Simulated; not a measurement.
# BiP₅O₁₄: crystal structure

BiP₅O₁₄, orthorhombic, space group Pnma (No. 62); a = 8.788 Å, b = 12.966 Å and c = 9.147 Å. This is the relaxed structure, by PBEsol.

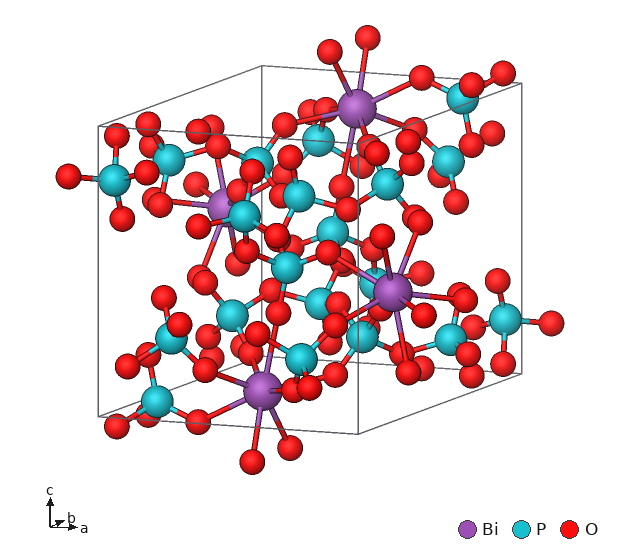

The frame is the conventional cell. Atoms beyond the cell are drawn where they complete the neighbours of those inside.

Around each Bi lie eight O, at the corners of a distorted square antiprism, 2.32–2.54 Å away. Around each P lie four O, at the corners of a distorted tetrahedron, 1.47–1.63 Å away. No two BiO₈ square antiprisms have an atom in common. The PO₄ tetrahedra share corners with one another. Taken together, the bonds run through the whole crystal in three dimensions.

With 4 formula units in a cell of 1042.2 Å³ the density is 3.75 g/cm³. The run says nothing on whether this crystal structure is the stable one.

Cost of the run (cell relaxation, PBEsol, BiP5O14, 80 atoms, k-mesh 3×2×3, cutoff 420 eV): 8.8 min of wall time on 8 threads of Arm Neoverse V1, shared host.
